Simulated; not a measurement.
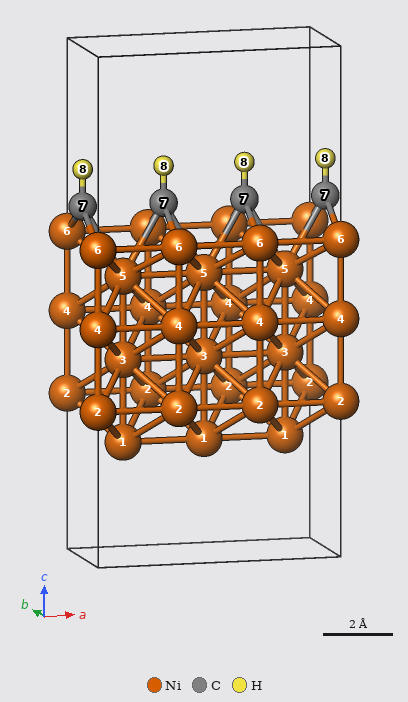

**Figure 1.** The input geometry (ball-and-stick view of the 3 × 1 repeat of the cell, with the vacuum cut short, seen slightly off an axis; atoms are numbered from 1 in the order of the input). An atom can appear more than once, as a periodic image.

## Ni₆HC: geometry relaxation (part 1 of 3)

- system: Ni₆HC (slab, 8 atoms in the cell)
- method: DFT PBEsol, scalar-relativistic, plane waves, PAW, spin-polarised

The structure derives from an entry of the Crystallography Open Database. The input holds or restrains some coordinates. Forces given for the steps count only the free coordinates. It belongs to a series of runs on one base structure; here: CH put at a bridge Ni-Ni site. Figures and captions count atoms from 1; the log counts them from 0 in places.

The program's output
```
Engine: dft, x86_64-unknown-linux-gnu
Pseudopotentials: kind: paw
Pseudopotential: Ni, paw, valence charge 18, recommended cutoff 420 eV (normal), Ni.paw
Pseudopotential: C, paw, valence charge 4, recommended cutoff 420 eV (normal), C.paw
Pseudopotential: H, paw, valence charge 1, recommended cutoff 420 eV (normal), H.paw
Functional definition: PBEsol
  exchange = pbesol_x
  correlation = pbesol_c
Crystal: 8 atoms, lattice volume = 222.379 Å³
Basis set: ecut = 420 eV, 4289 PW (Γ), exchange–correlation on 36×48×360 points (8 copies of the dense FFT grid, shifted against one another)
Bands: 72, of which v1, the nominal top of the filled ones, is band 57 counted from 1 (56 counted from 0)
Symmetry: 4 space group operations
k-points: 35 of 96
Non-local potential: Ni, projectors of the file, l = 0: 3, l = 1: 2, l = 2: 3, l = 3: 1
Non-local potential: C, projectors of the file, l = 0: 2, l = 1: 2, l = 2: 1
Non-local potential: H, projectors of the file, l = 0: 2, l = 1: 1
PAW form: soft (Blöchl's): semilocal exchange-correlation on the pseudo side does not see the compensation charge
PAW frozen core: Ni, regenerated for the run's functional, and the local potential with it (the file was generated under x = pbe(κ = 0.804, μ = 0.2195149727645171), c = pbe(β = 0.06672455060314922))
PAW frozen core: C, regenerated for the run's functional, and the local potential with it (the file was generated under x = pbe(κ = 0.804, μ = 0.2195149727645171), c = pbe(β = 0.06672455060314922))
PAW one-centre angular grid: Ni, 590 points (default); XC on 64 Gauss nodes
PAW one-centre angular grid: C, 110 points (default); XC on 64 Gauss nodes
PAW one-centre angular grid: H, 110 points (default); XC on 64 Gauss nodes
Initial density: superposition of atomic densities (neutral atoms: chi_scale 0, normalization atom)
Starting moments: Σ|m| = 5.8 μB on 7 of 8 sites
Initial wavefunctions: pseudopotential atomic-orbital guess
Functional: x = pbesol(κ = 0.804, μ = 0.12345679012345678), c = pbesol(β = 0.046)
SCF iter   1: F=—  HF=-35080.314241 eV  |F-HF|=—  |Δ(HF+E_count)|=         —  Δρ=3.43e-2 (↑2.33e-2 ↓3.43e-2)  dr2=9.34e0  dr2_m=4.15e-1  M=4.946 μB ∫|m|=5.148 μB  β_m=1.00  ethr=3.10e-3  p=0.000 e·Å  D=2.37e-6 V/Å  ΔV_dip=-0.00 eV  dr2_dipole=3.06e-1  V_vac-E_F(+/−)=7.04/7.04 eV  ⟨swp⟩=11.2  Hψ=27603  notcnv=0  defer=126
Mixer restart at iter 1: flushing history
efield: sawtooth ramp at fractional position 0.9594 (placed from the atoms, in the widest stretch of the axis that holds none; the zero of the levels goes with the place), width 0.0400; the density the first Hamiltonian is built on has a dipole p = 0.000 e·Å; the dipole correction subtracts the counter field D = 2.37e-6 V/Å, which shifts the + side's vacuum level by -0.00 eV against the − side's; the planar-averaged density in the ramp window peaks in size at 2.1e-5 e/Å³
preconditioner: auto → LDOS  [metal: Δε(μ)=0.006 eV  Ē_g=8.037 eV  σ=0.100 eV  W_gap=0.03  n_scr=46 (ndim 8)  ℏωp=20.1 eV  f_vac=0.608  D(μ)=11.96/eV (n_scr^D=98)]
spin=Collinear: LDOS preconditioning applied to the charge; magnetization (m = ρ↑ − ρ↓) channel mixes plain (no charge-response kernel on spin).
SCF iter   2: F=—  HF=-35081.223162 eV  |F-HF|=—  |Δ(HF+E_count)|=   9.09e-1  Δρ=1.74e-2 (↑1.74e-2 ↓1.70e-2)  dr2=2.28e0  dr2_m=1.98e-2  M=4.613 μB ∫|m|=4.995 μB  β_m=0.31  ethr=3.10e-3  p=0.013 e·Å  D=1.06e-2 V/Å  ΔV_dip=-0.28 eV  dr2_dipole=8.10e-2  V_vac-E_F(+/−)=5.83/6.11 eV  ⟨swp⟩=2.5  Hψ=8521  notcnv=0  defer=535
density mixer auto → msr1: a metal under ldos (density of states about μ 3.09 of a free-electron gas's, 46 screened modes)
SCF iter   3: F=—  HF=-35084.116805 eV  |F-HF|=—  |Δ(HF+E_count)|=    2.89e0  Δρ=9.53e-3 (↑8.91e-3 ↓9.53e-3)  dr2=6.77e-1  dr2_m=2.56e-2  M=4.543 μB ∫|m|=4.925 μB  β_m=0.45  ethr=2.02e-3  p=0.022 e·Å  D=1.77e-2 V/Å  ΔV_dip=-0.46 eV  dr2_dipole=5.06e-2  V_vac-E_F(+/−)=5.17/5.63 eV  ⟨swp⟩=2.3  Hψ=7781  notcnv=0  defer=549
SCF iter   4: F=—  HF=-35087.239861 eV  |F-HF|=—  |Δ(HF+E_count)|=    3.12e0  Δρ=9.32e-3 (↑5.44e-3 ↓9.32e-3)  dr2=1.99e-1  dr2_m=4.86e-2  M=4.232 μB ∫|m|=4.696 μB  β_m=0.73  ethr=5.99e-4  p=0.044 e·Å  D=3.59e-2 V/Å  ΔV_dip=-0.94 eV  dr2_dipole=8.39e-4  V_vac-E_F(+/−)=4.06/5.00 eV  ⟨swp⟩=2.9  Hψ=8339  notcnv=0  defer=541
SCF iter   5: F=—  HF=-35088.016172 eV  |F-HF|=—  |Δ(HF+E_count)|=         —  Δρ=1.83e-2 (↑1.06e-2 ↓1.83e-2)  dr2=1.89e-1  dr2_m=3.95e-1  M=3.311 μB ∫|m|=3.779 μB  β_m=0.73  ethr=1.76e-4  p=0.050 e·Å  D=4.10e-2 V/Å  ΔV_dip=-1.08 eV  dr2_dipole=6.31e-4  V_vac-E_F(+/−)=3.72/4.79 eV  ⟨swp⟩=2.2  Hψ=9127  notcnv=0  defer=551
SCF iter   6: F=—  HF=-35088.016142 eV  |F-HF|=—  |Δ(HF+E_count)|=   3.05e-5  Δρ=8.44e-3 (↑8.44e-3 ↓7.72e-3)  dr2=1.33e-1  dr2_m=8.05e-2  M=3.068 μB ∫|m|=3.510 μB  β_m=0.86  ethr=1.67e-4  p=0.055 e·Å  D=4.44e-2 V/Å  ΔV_dip=-1.17 eV  dr2_dipole=1.89e-4  V_vac-E_F(+/−)=3.57/4.73 eV  ⟨swp⟩=2.3  Hψ=9542  notcnv=0  defer=531
SCF iter   7: F=—  HF=-35088.189910 eV  |F-HF|=—  |Δ(HF+E_count)|=   1.74e-1  Δρ=1.52e-2 (↑8.08e-3 ↓1.52e-2)  dr2=6.57e-1  dr2_m=3.51e-2  M=3.014 μB ∫|m|=3.433 μB  β_m=0.63  ethr=1.18e-4  p=0.051 e·Å  D=4.13e-2 V/Å  ΔV_dip=-1.08 eV  dr2_dipole=2.53e-3  V_vac-E_F(+/−)=3.54/4.63 eV  ⟨swp⟩=3.1  Hψ=11365  notcnv=0  defer=541  recentre
SCF iter   8: F=—  HF=-35087.978994 eV  |F-HF|=—  |Δ(HF+E_count)|=   2.11e-1  Δρ=1.86e-3 (↑1.86e-3 ↓1.79e-3)  dr2=1.46e-2  dr2_m=1.60e-3  M=2.986 μB ∫|m|=3.396 μB  β_m=0.50  ethr=1.18e-4  p=0.052 e·Å  D=4.24e-2 V/Å  ΔV_dip=-1.11 eV  dr2_dipole=8.02e-6  V_vac-E_F(+/−)=3.50/4.61 eV  ⟨swp⟩=2.6  Hψ=10179  notcnv=0  defer=538
SCF iter   9: F=—  HF=-35087.973687 eV  |F-HF|=—  |Δ(HF+E_count)|=   5.31e-3  Δρ=8.00e-4 (↑4.10e-4 ↓8.00e-4)  dr2=8.05e-4  dr2_m=5.42e-4  M=2.960 μB ∫|m|=3.366 μB  β_m=0.75  ethr=1.29e-5  p=0.052 e·Å  D=4.25e-2 V/Å  ΔV_dip=-1.11 eV  dr2_dipole=1.01e-5  V_vac-E_F(+/−)=3.48/4.59 eV  ⟨swp⟩=2.6  Hψ=8774  notcnv=0  defer=520
SCF iter  10: F=—  HF=-35087.974490 eV  |F-HF|=—  |Δ(HF+E_count)|=   8.03e-4  Δρ=5.45e-4 (↑2.29e-4 ↓5.45e-4)  dr2=5.05e-4  dr2_m=2.11e-4  M=2.960 μB ∫|m|=3.366 μB  β_m=0.87  ethr=7.13e-7  p=0.052 e·Å  D=4.23e-2 V/Å  ΔV_dip=-1.11 eV  dr2_dipole=4.20e-5  V_vac-E_F(+/−)=3.49/4.59 eV  ⟨swp⟩=2.6  Hψ=9228  notcnv=0  defer=520
SCF iter  11: F=—  HF=-35087.974511 eV  |F-HF|=—  |Δ(HF+E_count)|=   2.05e-5  Δρ=3.20e-4 (↑1.34e-4 ↓3.20e-4)  dr2=2.63e-4  dr2_m=3.32e-5  M=2.957 μB ∫|m|=3.362 μB  β_m=0.73  ethr=4.47e-7  p=0.052 e·Å  D=4.20e-2 V/Å  ΔV_dip=-1.10 eV  dr2_dipole=1.19e-5  V_vac-E_F(+/−)=3.48/4.58 eV  ⟨swp⟩=2.0  Hψ=8017  notcnv=0  defer=520
SCF iter  12: F=—  HF=-35087.974485 eV  |F-HF|=—  |Δ(HF+E_count)|=   2.53e-5  Δρ=1.51e-4 (↑1.08e-4 ↓1.51e-4)  dr2=7.23e-5  dr2_m=5.21e-6  M=2.954 μB ∫|m|=3.359 μB  β_m=0.55  ethr=2.33e-7  p=0.052 e·Å  D=4.22e-2 V/Å  ΔV_dip=-1.11 eV  dr2_dipole=4.42e-7  V_vac-E_F(+/−)=3.48/4.59 eV  ⟨swp⟩=2.1  Hψ=8788  notcnv=0  defer=520
SCF iter  13: F=—  HF=-35087.974464 eV  |F-HF|=—  |Δ(HF+E_count)|=   2.16e-5  Δρ=2.82e-5 (↑2.82e-5 ↓2.67e-5)  dr2=4.88e-6  dr2_m=6.24e-7  M=2.955 μB ∫|m|=3.359 μB  β_m=0.69  ethr=6.39e-8  p=0.052 e·Å  D=4.21e-2 V/Å  ΔV_dip=-1.10 eV  dr2_dipole=5.00e-7  V_vac-E_F(+/−)=3.48/4.59 eV  ⟨swp⟩=2.6  Hψ=8258  notcnv=0  defer=520
SCF iter  14: F=-35087.974457 eV  HF=-35087.974464 eV  |F-HF|=7.19e-6  |Δ(HF+E_count)|=   8.13e-7  Δρ=3.23e-5 (↑1.05e-5 ↓3.23e-5)  dr2=6.94e-6  dr2_m=4.42e-7  M=2.955 μB ∫|m|=3.359 μB  ethr=4.32e-9  p=0.052 e·Å  D=4.22e-2 V/Å  ΔV_dip=-1.11 eV  dr2_dipole=1.06e-6  V_vac-E_F(+/−)=3.48/4.59 eV  ⟨swp⟩=20.3  Hψ=51789  notcnv=0
SCF 1 converged in 14 iterations: F = -35087.974457 eV  dr2 = 6.94e-6
  greatest PAW one-centre occupation: 1.002 electrons in one spin orbital (limit 2), on the Ni atom at site 0 (counted from 0), in its partial waves of l = 1
relax step   1: F+E_penalty+E_count = -35087.97445730 eV  Δ(F+E_penalty+E_count) = +0.000e0 eV  max|allowed force component| = 2.925e0 eV/Å  Δτ_max = 0.0000 Å  (14 SCF iters, dr2 threshold 2.25e-5 eV, accepted)
Initial density: handed on by an earlier stage of this run
Starting moments: Σ|m| = 5.8 μB on 7 of 8 sites; this step starts from the density that it was given
Initial wavefunctions: those handed on with the density
iter 1 solved again at ethr=3.41e-4 eV; its pass at ethr=3.10e-3 eV (dr2=3.85e-1 eV) is discarded
SCF iter   1: F=—  HF=-35088.377719 eV  |F-HF|=—  |Δ(HF+E_count)|=         —  Δρ=7.30e-3 (↑7.30e-3 ↓6.32e-3)  dr2=3.49e-1  dr2_m=3.76e-2  M=2.775 μB ∫|m|=3.188 μB  β_m=1.00  ethr=3.41e-4  p=0.052 e·Å  D=4.22e-2 V/Å  ΔV_dip=-1.11 eV  dr2_dipole=1.06e-1  V_vac-E_F(+/−)=3.44/4.54 eV  ⟨swp⟩=1.9  Hψ=17266  notcnv=0  defer=522
efield: sawtooth ramp at fractional position 0.9594 (handed on by an earlier solve), width 0.0400; the density the first Hamiltonian is built on has a dipole p = 0.052 e·Å; the dipole correction subtracts the counter field D = 4.22e-2 V/Å, which shifts the + side's vacuum level by -1.11 eV against the − side's; the planar-averaged density in the ramp window peaks in size at 1.9e-5 e/Å³
preconditioner: auto → LDOS  [metal: Δε(μ)=0.003 eV  Ē_g=7.535 eV  σ=0.100 eV  W_gap=0.02  n_scr=46 (ndim 8)  ℏωp=20.1 eV  f_vac=0.628  D(μ)=11.38/eV (n_scr^D=92)]
spin=Collinear: LDOS preconditioning applied to the charge; magnetization (m = ρ↑ − ρ↓) channel mixes plain (no charge-response kernel on spin).
SCF iter   2: F=—  HF=-35088.381030 eV  |F-HF|=—  |Δ(HF+E_count)|=   3.31e-3  Δρ=3.60e-3 (↑3.60e-3 ↓3.43e-3)  dr2=1.43e-1  dr2_m=8.75e-4  M=2.756 μB ∫|m|=3.159 μB  β_m=0.38  ethr=3.09e-4  p=0.059 e·Å  D=4.80e-2 V/Å  ΔV_dip=-1.26 eV  dr2_dipole=4.20e-2  V_vac-E_F(+/−)=3.31/4.56 eV  ⟨swp⟩=2.0  Hψ=6799  notcnv=0  defer=545
density mixer auto → msr1: a metal under ldos (density of states about μ 3.19 of a free-electron gas's, 46 screened modes)
SCF iter   3: F=—  HF=-35088.375441 eV  |F-HF|=—  |Δ(HF+E_count)|=   5.59e-3  Δρ=2.39e-3 (↑2.16e-3 ↓2.39e-3)  dr2=1.52e-2  dr2_m=8.24e-3  M=2.763 μB ∫|m|=3.174 μB  β_m=0.66  ethr=1.26e-4  p=0.065 e·Å  D=5.27e-2 V/Å  ΔV_dip=-1.38 eV  dr2_dipole=4.07e-3  V_vac-E_F(+/−)=3.20/4.58 eV  ⟨swp⟩=2.0  Hψ=6900  notcnv=0  defer=547
SCF iter   4: F=—  HF=-35088.389224 eV  |F-HF|=—  |Δ(HF+E_count)|=   1.38e-2  Δρ=1.81e-3 (↑1.67e-3 ↓1.81e-3)  dr2=1.46e-2  dr2_m=1.00e-4  M=2.771 μB ∫|m|=3.167 μB  β_m=0.48  ethr=1.35e-5  p=0.063 e·Å  D=5.16e-2 V/Å  ΔV_dip=-1.35 eV  dr2_dipole=4.87e-5  V_vac-E_F(+/−)=3.25/4.60 eV  ⟨swp⟩=2.0  Hψ=9082  notcnv=0  defer=552
SCF iter   5: F=—  HF=-35088.384942 eV  |F-HF|=—  |Δ(HF+E_count)|=   4.28e-3  Δρ=3.67e-4 (↑2.51e-4 ↓3.67e-4)  dr2=1.59e-4  dr2_m=1.55e-4  M=2.788 μB ∫|m|=3.183 μB  β_m=0.62  ethr=1.29e-5  p=0.063 e·Å  D=5.11e-2 V/Å  ΔV_dip=-1.34 eV  dr2_dipole=1.30e-5  V_vac-E_F(+/−)=3.26/4.60 eV  ⟨swp⟩=2.0  Hψ=7176  notcnv=0  defer=548
SCF iter   6: F=—  HF=-35088.384991 eV  |F-HF|=—  |Δ(HF+E_count)|=   4.90e-5  Δρ=2.39e-4 (↑1.11e-4 ↓2.39e-4)  dr2=1.36e-4  dr2_m=2.90e-5  M=2.786 μB ∫|m|=3.181 μB  β_m=0.65  ethr=1.41e-7  p=0.062 e·Å  D=5.07e-2 V/Å  ΔV_dip=-1.33 eV  dr2_dipole=1.13e-5  V_vac-E_F(+/−)=3.27/4.60 eV  ⟨swp⟩=3.5  Hψ=10686  notcnv=0  defer=547
SCF iter   7: F=—  HF=-35088.384994 eV  |F-HF|=—  |Δ(HF+E_count)|=   3.11e-6  Δρ=9.68e-5 (↑9.34e-5 ↓9.68e-5)  dr2=4.87e-5  dr2_m=1.09e-6  M=2.786 μB ∫|m|=3.181 μB  β_m=0.55  ethr=1.20e-7  p=0.062 e·Å  D=5.06e-2 V/Å  ΔV_dip=-1.33 eV  dr2_dipole=1.84e-6  V_vac-E_F(+/−)=3.27/4.60 eV  ⟨swp⟩=2.0  Hψ=7779  notcnv=0  defer=548
SCF iter   8: F=-35088.384956 eV  HF=-35088.384979 eV  |F-HF|=2.31e-5  |Δ(HF+E_count)|=   1.52e-5  Δρ=4.37e-5 (↑1.64e-5 ↓4.37e-5)  dr2=2.11e-5  dr2_m=7.95e-7  M=2.786 μB ∫|m|=3.181 μB  ethr=4.31e-8  p=0.062 e·Å  D=5.06e-2 V/Å  ΔV_dip=-1.33 eV  dr2_dipole=4.20e-6  V_vac-E_F(+/−)=3.27/4.60 eV  ⟨swp⟩=19.1  Hψ=51214  notcnv=0
SCF 2 converged in 8 iterations: F = -35088.384956 eV  dr2 = 2.11e-5
relax step   2: F+E_penalty+E_count = -35088.38495561 eV  Δ(F+E_penalty+E_count) = -4.105e-1 eV  max|allowed force component| = 2.472e0 eV/Å  Δτ_max = 0.1271 Å  (8 SCF iters, dr2 threshold 1.00e-4 eV, accepted)
[... from here on the SCF iterations and repeated set-up lines of each step are left out, up to the last step ...]
SCF 3 converged in 9 iterations: F = -35088.946330 eV  dr2 = 4.65e-6
relax step   3: F+E_penalty+E_count = -35088.94632993 eV  Δ(F+E_penalty+E_count) = -5.614e-1 eV  max|allowed force component| = 7.193e-1 eV/Å  Δτ_max = 0.1944 Å  (9 SCF iters, dr2 threshold 1.00e-4 eV, accepted)
SCF 4 converged in 9 iterations: F = -35089.057083 eV  dr2 = 3.17e-5
relax step   4: F+E_penalty+E_count = -35089.05708315 eV  Δ(F+E_penalty+E_count) = -1.108e-1 eV  max|allowed force component| = 3.290e-1 eV/Å  Δτ_max = 0.1948 Å  (9 SCF iters, dr2 threshold 4.38e-5 eV, accepted)
SCF 5 converged in 11 iterations: F = -35089.066085 eV  dr2 = 1.29e-7
relax step   5: F+E_penalty+E_count = -35089.06608497 eV  Δ(F+E_penalty+E_count) = -9.002e-3 eV  max|allowed force component| = 7.128e-2 eV/Å  Δτ_max = 0.0541 Å  (11 SCF iters, dr2 threshold 9.16e-6 eV, accepted)
SCF 6 converged in 9 iterations: F = -35089.066254 eV  dr2 = 5.64e-8
relax step   6: F+E_penalty+E_count = -35089.06625425 eV  Δ(F+E_penalty+E_count) = -1.693e-4 eV  max|allowed force component| = 4.336e-2 eV/Å  Δτ_max = 0.0099 Å  (9 SCF iters, accepted)
```

Time and hardware: the PBEsol relaxation behind this (8 atoms in its input) needed 7 min (wall time) on 2 threads of Intel Xeon Platinum 8488C (Sapphire Rapids), with a peak memory of 1.1 GiB. Command: `dft run input.yaml --threads 2 --pin off --max-ram 5120MiB --backend cpu --events-out ev --progress --plain --runs-dir out`. The host was shared with other jobs. The program was a development build.
